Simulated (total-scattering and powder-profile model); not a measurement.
# Lines and peaks in the powder pattern of SrB₆

SrB₆ (space group Pm3̄m, No. 221), a = 4.190 Å. The scan is simulated, not measured: kinematic lines for Mo Kα₁ and Kα₂ radiation, an instrument's peak width, a microstrain of 0.05 %, a background and counting noise; each point is the mean of five steps.

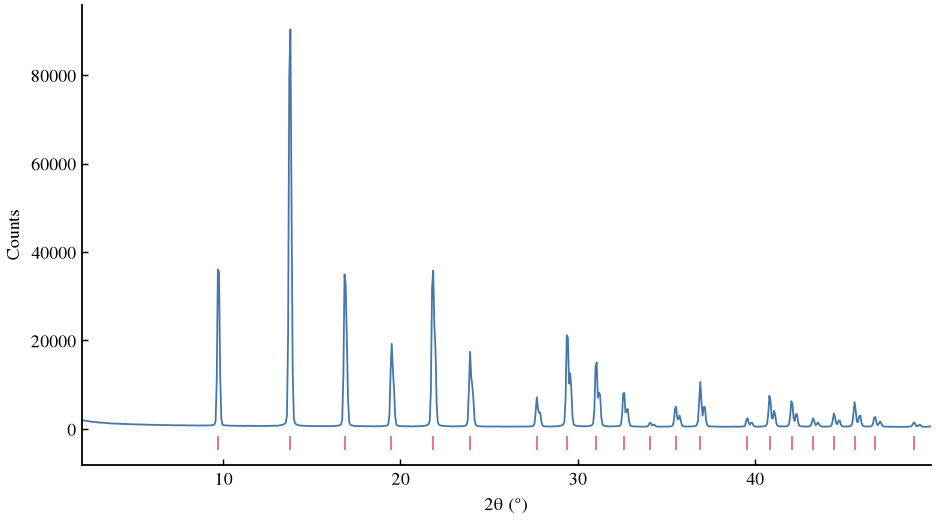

The ticks mark the lines that reach 0.4 % of the strongest; all 18 that reach 3 % of the strongest form maxima of their own. The highest peak, at 13.76°, is (110) with d = 2.963 Å. Kα₂ sets a second peak of half the height beside each line, 0.29° higher for (421) at 45.6°, where the two part.
